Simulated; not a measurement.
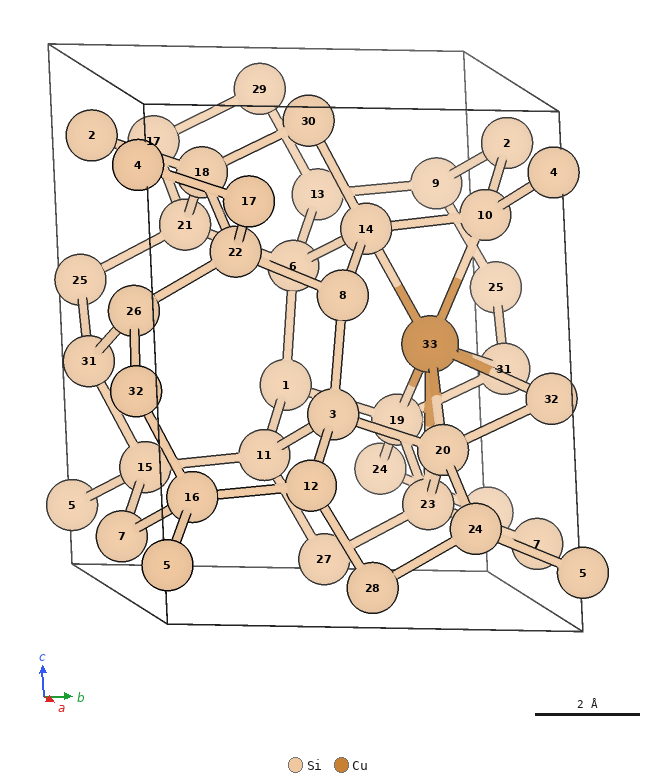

The structure (ball-and-stick view of the cell of the calculation, seen slightly off an axis; atoms are numbered from 1 in the order of the input). An atom can appear more than once, as a periodic image.

# Single-point calculation, with input and output: CuSi32 (part 1 of 2)

The run: single-point calculation of CuSi32 (defect cell, 33 atoms in the cell). Method and program: DFT PBE, scalar-relativistic, plane waves, PAW, spin-polarised.

The structure derives from a Materials Project entry. Figures and captions count atoms from 1; the log counts them from 0 in places.

Input
```yaml
crystal:
  lattice:
    - [-1.0e-06, -7.691861, 0.0]
    - [6.1674, 1.922965, 6.288814]
    - [-7.661131, 1.922965, 6.288814]
  atoms:
    - { symbol: Si, position: [0.2134100721, 0.4869927464, 0.3759927534] }
    - { symbol: Si, position: [0.4632903828, 0.9911869429, 0.8774193301] }
    - { symbol: Si, position: [0.7141581666, 0.4863618114, 0.3773134917] }
    - { symbol: Si, position: [0.9650085495, 0.9878992122, 0.8786943309] }
    - { symbol: Si, position: [0.0283975664, 0.0002799505, 0.1164893726] }
    - { symbol: Si, position: [0.2767593958, 0.5043270475, 0.6125286032] }
    - { symbol: Si, position: [0.5286792195, 0.0049997967, 0.1142812508] }
    - { symbol: Si, position: [0.7824980571, 0.5073985936, 0.6141147502] }
    - { symbol: Si, position: [0.1598696524, 0.8838728347, 0.7630290485] }
    - { symbol: Si, position: [0.6594833076, 0.8870592878, 0.7601489072] }
    - { symbol: Si, position: [0.4107966528, 0.3836976055, 0.2624956369] }
    - { symbol: Si, position: [0.9078879228, 0.3815016619, 0.2609721804] }
    - { symbol: Si, position: [0.0863283787, 0.6133519569, 0.7295124002] }
    - { symbol: Si, position: [0.5818193702, 0.6159619373, 0.7207788079] }
    - { symbol: Si, position: [0.3326518394, 0.1129518627, 0.2262207313] }
    - { symbol: Si, position: [0.8338933276, 0.1110207687, 0.2267101802] }
    - { symbol: Si, position: [0.0148670428, 0.2397959557, 0.8179385056] }
    - { symbol: Si, position: [0.5113461785, 0.2420972189, 0.8157162521] }
    - { symbol: Si, position: [0.2687793981, 0.7392424232, 0.319316047], spin: 0.2 }
    - { symbol: Si, position: [0.7546267171, 0.7379523085, 0.3171203831], spin: 0.2 }
    - { symbol: Si, position: [0.2329705486, 0.2578681991, 0.6831416462] }
    - { symbol: Si, position: [0.7389225202, 0.2638825605, 0.6898784784] }
    - { symbol: Si, position: [0.4817500216, 0.7571634028, 0.1815855227], spin: 0.2 }
    - { symbol: Si, position: [0.986027826, 0.7565743314, 0.1925092923] }
    - { symbol: Si, position: [0.1438179885, 0.0195678231, 0.5633912145] }
    - { symbol: Si, position: [0.6472867519, 0.0325746083, 0.5619590122] }
    - { symbol: Si, position: [0.3964384408, 0.5197751888, 0.0624577874] }
    - { symbol: Si, position: [0.8947365641, 0.5219744742, 0.0648854552] }
    - { symbol: Si, position: [0.1026301856, 0.4818138262, 0.9323733542] }
    - { symbol: Si, position: [0.6039893834, 0.48409912, 0.9292639892] }
    - { symbol: Si, position: [0.3520959814, 0.9843535069, 0.4302718473] }
    - { symbol: Si, position: [0.8527310974, 0.9831655547, 0.4304240322] }
    - { symbol: Cu, position: [0.5668618677, 0.760593258, 0.499296619], spin: 0.2 }
magnetization:
  spin_polarized: true
basis:
  ecutwfc: 420
  fft_grid_basis: typed
kpoints:
  mp_grid: { grid: [2, 2, 1] }
hamiltonian:
  xc: pbe
  pseudopotentials: { kind: paw }
scf:
  occupations: { method: gaussian, width: 0.05 }
output:
  forces: true
  stress: false
  eigenvalues: true
  bader: true
  write_density: true
  volumetric_format: npy
  populations: true
```

Launched with:
```bash
dft run input.yaml --threads 4 --pin off --max-ram 10240MiB --backend cpu --events-out ev --progress --plain --runs-dir out
```

The program's output
```
Engine: dft, aarch64-unknown-linux-gnu
Pseudopotentials: kind: paw
Pseudopotential: Si, paw, valence charge 4, recommended cutoff 420 eV (normal), Si.paw
Pseudopotential: Cu, paw, valence charge 19, recommended cutoff 420 eV (normal), Cu.paw
Functional definition: PBE
  parameter kappa = 0.804
  parameter beta = 0.06672455060314922
  exchange = pbe_x(kappa = kappa, mu = beta*pi^2/3)
  correlation = pbe_c(beta = beta)
Crystal: 33 atoms, lattice volume = 668.923 Å³
Basis set: ecut = 420 eV, 13067 PW (Γ), exchange–correlation on 108×128×144 points (8 copies of the dense FFT grid, shifted against one another)
Bands: 107, of which v1, the nominal top of the filled ones, is band 74 counted from 1 (73 counted from 0)
Symmetry: 1 space group operations
Space group: P1 (ITA 1), of the structure as read, at distance tolerance 8.7e-5 Å
Magnetic group: BNS 1.1 (UNI 1), of the structure as read, at distance tolerance 8.7e-5 Å
k-points: 4
Non-local potential: Si, projectors of the file, l = 0: 2, l = 1: 2, l = 2: 2
Non-local potential: Cu, projectors of the file, l = 0: 3, l = 1: 2, l = 2: 3, l = 3: 1
PAW form: soft (Blöchl's): semilocal exchange-correlation on the pseudo side does not see the compensation charge
PAW one-centre angular grid: Si, 110 points (default); XC on 64 Gauss nodes
PAW one-centre angular grid: Cu, 590 points (default); XC on 64 Gauss nodes
Initial density: superposition of atomic densities (chi_scale 0.1, normalization cell)
Starting moments: Σ|m| = 0.8 μB on 4 of 33 sites
Initial wavefunctions: pseudopotential atomic-orbital guess
Functional: x = pbe(κ = 0.804, μ = 0.2195149727645171), c = pbe(β = 0.06672455060314922)
SCF iter   1: F=—  HF=-26972.636226 eV  |F-HF|=—  |Δ(HF+E_count)|=         —  Δρ=5.29e-2 (↑4.66e-2 ↓5.29e-2)  dr2=6.70e1  dr2_m=8.87e-2  M=0.392 μB ∫|m|=0.567 μB  β_m=0.30  ethr=3.10e-3  ⟨swp⟩=6.8  Hψ=4138  notcnv=0  defer=42
preconditioner: auto → Resta (q_TF=auto, 2.119 Å⁻¹)  ε∞=5.9  [insulator: Δε(μ)=0.090 eV  Ē_g=7.640 eV  σ=0.050 eV  W_gap=0.59  n_scr=108 (ndim 8)  ℏωp=16.9 eV  f_vac=0.000  D(μ)=9.49/eV (n_scr^D=44)  ε∞_Penn≈5.9]
spin=Collinear: Resta preconditioning applied to the charge; magnetization (m = ρ↑ − ρ↓) channel mixes plain (no charge-response kernel on spin).
SCF iter   2: F=—  HF=-26973.465483 eV  |F-HF|=—  |Δ(HF+E_count)|=   8.29e-1  Δρ=3.75e-2 (↑2.96e-2 ↓3.75e-2)  dr2=2.25e1  dr2_m=1.37e-1  M=0.000 μB ∫|m|=0.127 μB  β_m=0.30  ethr=3.10e-3  ⟨swp⟩=3.8  Hψ=2184  notcnv=0  defer=206
SCF iter   3: F=—  HF=-26968.282871 eV  |F-HF|=—  |Δ(HF+E_count)|=    5.18e0  Δρ=1.71e-2 (↑1.41e-2 ↓1.71e-2)  dr2=6.46e0  dr2_m=6.53e-2  M=0.000 μB ∫|m|=0.104 μB  β_m=0.30  ethr=3.10e-3  ⟨swp⟩=3.1  Hψ=1927  notcnv=0  defer=220
SCF iter   4: F=—  HF=-26969.415281 eV  |F-HF|=—  |Δ(HF+E_count)|=    1.13e0  Δρ=4.08e-2 (↑4.08e-2 ↓3.93e-2)  dr2=3.55e1  dr2_m=5.41e-3  M=0.005 μB ∫|m|=0.217 μB  β_m=0.30  ethr=3.10e-3  ⟨swp⟩=3.1  Hψ=1743  notcnv=0  defer=211
SCF iter   5: F=—  HF=-26967.347107 eV  |F-HF|=—  |Δ(HF+E_count)|=    2.07e0  Δρ=1.26e-2 (↑8.56e-3 ↓1.26e-2)  dr2=2.69e0  dr2_m=2.70e-2  M=0.000 μB ∫|m|=0.065 μB  β_m=0.30  ethr=3.10e-3  ⟨swp⟩=3.0  Hψ=2003  notcnv=0  defer=210
SCF iter   6: F=—  HF=-26966.995269 eV  |F-HF|=—  |Δ(HF+E_count)|=   3.52e-1  Δρ=5.49e-3 (↑2.70e-3 ↓5.49e-3)  dr2=4.78e-1  dr2_m=1.35e-2  M=0.000 μB ∫|m|=0.054 μB  β_m=0.30  ethr=1.83e-3  ⟨swp⟩=2.0  Hψ=1311  notcnv=0  defer=210
SCF iter   7: F=—  HF=-26966.962001 eV  |F-HF|=—  |Δ(HF+E_count)|=   3.33e-2  Δρ=2.96e-3 (↑9.61e-4 ↓2.96e-3)  dr2=9.97e-2  dr2_m=7.02e-3  M=0.000 μB ∫|m|=0.043 μB  β_m=0.30  ethr=3.25e-4  ⟨swp⟩=2.5  Hψ=897  notcnv=0  defer=210
Mixer restart at iter 7: flushing history
spin-set hold released at iteration 7 (site moments contracting): the magnetisation degrees of freedom join the quasi-Newton model from the next iteration; the mixer history was flushed
SCF iter   8: F=—  HF=-26966.953554 eV  |F-HF|=—  |Δ(HF+E_count)|=   8.45e-3  Δρ=1.73e-3 (↑1.73e-3 ↓5.63e-4)  dr2=1.73e-2  dr2_m=3.68e-3  M=0.000 μB ∫|m|=0.035 μB  β_m=0.27  ethr=6.78e-5  ⟨swp⟩=2.0  Hψ=1419  notcnv=0  defer=210
SCF iter   9: F=—  HF=-26966.952256 eV  |F-HF|=—  |Δ(HF+E_count)|=   1.30e-3  Δρ=7.58e-4 (↑7.15e-4 ↓7.58e-4)  dr2=5.42e-3  dr2_m=2.58e-3  M=0.000 μB ∫|m|=0.029 μB  β_m=0.30  ethr=1.17e-5  ⟨swp⟩=2.0  Hψ=1429  notcnv=0  defer=210
SCF iter  10: F=—  HF=-26966.955393 eV  |F-HF|=—  |Δ(HF+E_count)|=   3.14e-3  Δρ=5.52e-4 (↑5.52e-4 ↓2.80e-4)  dr2=1.99e-3  dr2_m=7.09e-4  M=0.000 μB ∫|m|=0.017 μB  β_m=0.56  ethr=3.68e-6  ⟨swp⟩=2.0  Hψ=932  notcnv=0  defer=210
SCF iter  11: F=—  HF=-26966.957968 eV  |F-HF|=—  |Δ(HF+E_count)|=   2.57e-3  Δρ=4.39e-5 (↑4.31e-5 ↓4.39e-5)  dr2=1.13e-4  dr2_m=2.91e-7  M=-0.000 μB ∫|m|=0.002 μB  β_m=0.72  ethr=1.35e-6  ⟨swp⟩=2.0  Hψ=1234  notcnv=0  defer=210
SCF iter  12: F=—  HF=-26966.958160 eV  |F-HF|=—  |Δ(HF+E_count)|=   1.92e-4  Δρ=3.98e-5 (↑3.98e-5 ↓3.03e-5)  dr2=3.80e-5  dr2_m=2.15e-7  M=-0.000 μB ∫|m|=0.001 μB  β_m=0.86  ethr=7.68e-8  ⟨swp⟩=2.0  Hψ=1200  notcnv=0  defer=210
SCF iter  13: F=—  HF=-26966.958087 eV  |F-HF|=—  |Δ(HF+E_count)|=   7.32e-5  Δρ=4.61e-6 (↑3.28e-6 ↓4.61e-6)  dr2=6.51e-7  dr2_m=8.55e-9  M=0.000 μB ∫|m|=0.000 μB  β_m=0.81  ethr=2.59e-8  ⟨swp⟩=2.0  Hψ=1202  notcnv=0  defer=210
SCF iter  14: F=—  HF=-26966.958088 eV  |F-HF|=—  |Δ(HF+E_count)|=   6.50e-7  Δρ=5.09e-6 (↑3.72e-6 ↓5.09e-6)  dr2=4.08e-7  dr2_m=4.02e-9  M=0.000 μB ∫|m|=0.000 μB  β_m=0.90  ethr=4.43e-10  ⟨swp⟩=2.0  Hψ=1232  notcnv=0  defer=210
SCF iter  15: F=-26966.958088 eV  HF=-26966.958088 eV  |F-HF|=1.83e-9  |Δ(HF+E_count)|=   5.30e-8  Δρ=5.35e-7 (↑5.35e-7 ↓4.62e-7)  dr2=8.99e-9  dr2_m=7.01e-11  M=0.000 μB ∫|m|=0.000 μB  ethr=6.80e-11  ⟨swp⟩=13.0  Hψ=5594  notcnv=0
SCF 1 converged in 15 iterations: F = -26966.958088 eV  dr2 = 8.99e-9
  greatest PAW one-centre occupation: 1.000 electrons in one spin orbital (limit 2), on the Cu atom at site 32 (counted from 0), in its partial waves of l = 0
```

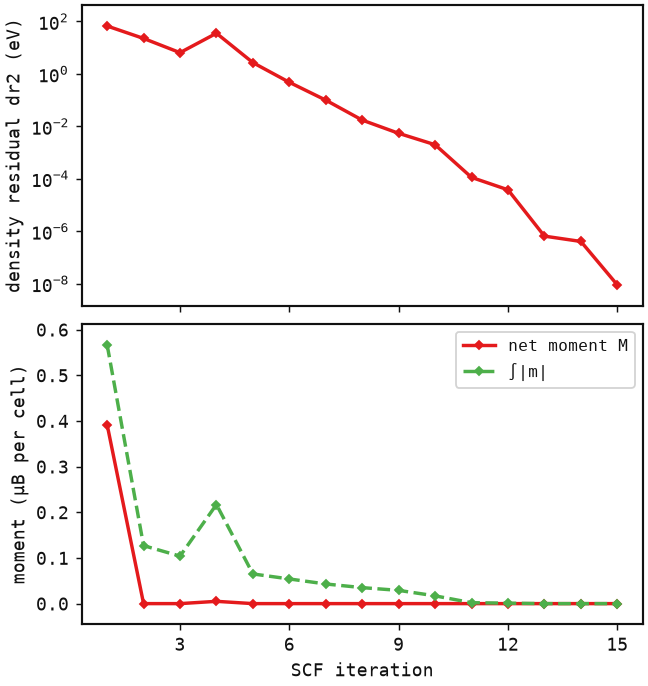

Convergence of the self-consistent field: density residual dr2 and magnetic moment against the SCF iteration. The residual comes down, with one marked jump up, by a factor of about 5, at step 4. The net moment goes from 0.4 to 0.0 μB per cell, and ∫|m| falls to zero.

```
WARN: the starting moments were not kept: the SCF closed with an absolute magnetisation of 3.5e-5 μB, where they sum to 0.8 μB in size (4 sites). That is at most 0.1 of that sum. Measured as dr2_m measures the in/out step, that magnetisation stands 3.0e-11 eV from none, at or under the dr2_threshold of 1.0e-7 eV: it is no larger than a step whose dr2_m would equal this threshold. The system may hold no moment; this SCF shows only that its start led to no more than that. To try another start: raise the starting moments (crystal.atoms[].spin, magnetization.per_species, magnetization.initial_magnetization, or on a non-collinear deck that types none of these the spinor_matrix: blocks that start its atoms; where the total moment is fixed, keep their sum and leave initial_magnetization as it is; typed ones take the place of any that the run laid by itself, positive ones on a crystal's lanthanoids without a Hubbard term where scf.initial_density.shell_occupations: [] is typed) or, if the notice of its spin-set hold's release reads "site moments contracting" or "site moments show no strong build", lengthen the hold (scf.mixing.spin_hold: { on: { confirm: 4 } }). Each may lead to a state that holds a moment. A second SCF, from the converged charge density, with the starting moments and any scf.initial_density.shell_occupations laid on it anew, would have followed, and was not run: the deck does not ask for one (magnetization.retry_lost_moments is false, the default). To let it run, set magnetization.retry_lost_moments: true and run the deck again, where that key's refused combinations let it; where memory then withholds it, that run's warning says so.
SCF converged after 15 iterations
Magnetization: 0.0000 μB (73.5000 up, 73.5000 down)
Absolute magnetization: 0.0000 μB (∫|ρ↑−ρ↓|, with the PAW one-centre terms)
Spin contamination: 0.0000 ħ² per cell (⟨S²⟩ above its minimum at these occupations)
Per-site moments (μB) at R_I (Å): [(5.17989928519387e-7, 0.963586113224139), (-1.0002671618365697e-7, 0.9653371457780615), (4.5259498730646006e-7, 0.9645287586798795), (-4.801201631861834e-8, 0.9692928514386617), (-7.3912989622069475e-9, 0.9639700108518889), (-1.0993712033861726e-7, 0.963586113224139), (5.161889957281986e-7, 0.9645491447865294), (-1.198284335441006e-7, 0.9629083138523691), (-2.5493801570575905e-8, 0.9786495412119277), (-6.831936092474001e-8, 0.983965642065647), (-2.0252849061166806e-7, 0.9760979372246469), (-1.1511784571929432e-7, 0.9804212617036534), (-4.695045545792775e-8, 0.9800052592652341), (-1.7014080650041015e-7, 0.9789757691107661), (-1.0191650133866945e-7, 0.9792465513970833), (-1.3004354261613505e-7, 0.9801502784998029), (1.2064474065680895e-7, 0.9585611853383978), (1.5209682438861224e-7, 0.9575083361595335), (-1.3710769541981559e-6, 0.9601557777188906), (-1.3771120839081822e-6, 0.9576707926311933), (-1.6750058433131728e-9, 0.9563623557030131), (2.5923424332913938e-8, 0.9499340680415213), (-8.301742270127409e-7, 0.9524878394741265), (5.237339917650773e-7, 0.9593798769595546), (-1.7745031803721072e-7, 0.9563623557030131), (-3.268833899758312e-7, 0.9499340680415213), (5.17719454707615e-7, 0.9524878394741265), (-7.38658213694464e-8, 0.9593798769595546), (-1.0948610722211815e-7, 0.958965115737958), (-3.16814909602856e-8, 0.9575083361595335), (4.5709301125875236e-7, 0.9633348360669813), (4.226460003194729e-7, 0.9608652740378995), (-6.804745141590546e-7, 0.9988332425016598)]
Free energy (F): -26966.958088 eV
Harris-Foulkes:  -26966.958088 eV  (|F-HF|=1.83e-9)
Internal energy: -26966.958088 eV  (E = F + TS)
E sigma→0 (E₀):  -26966.958088 eV
Entropy (-TS):   -0.000000 eV (-0.000 meV/atom)
Fermi energy:    6.607472 eV
--- Per-component energies (eV) ---
  E_band       = -417.519635
  E_kinetic    = 1594.855648
  E_local      = -8954.783221  (includes V_loc(G=0)·N_el)
  E_nonlocal   = 1225.777616
  E_hartree    = 3934.465731
  E_xc         = -1854.781314
  E_vxc        = -1610.346617  (∫ρ·V_xc dr)
  E_paw        = -18077.745762  (= ΣΔE_a)
  E_vpaw       = -541.949344  (= ΣTr[D̂ρ^β])
  E_aug_tail   = 0.000485  (compensation charges beyond the density's cutoff)
  E_ewald      = -4834.747271
  E_smearing   = -0.000000  (= −TS)
  E_closure    = 0.000000  (closes the sum)
  Σ components = -26966.958088   (vs F -26966.958088, Δ=0.00e0)
```

The run behind this (33 atoms in its input) took 2.5 min (wall time) on 4 threads of Arm Neoverse V1, with a peak memory of 2 GiB. The host was shared, and the program was a development build.
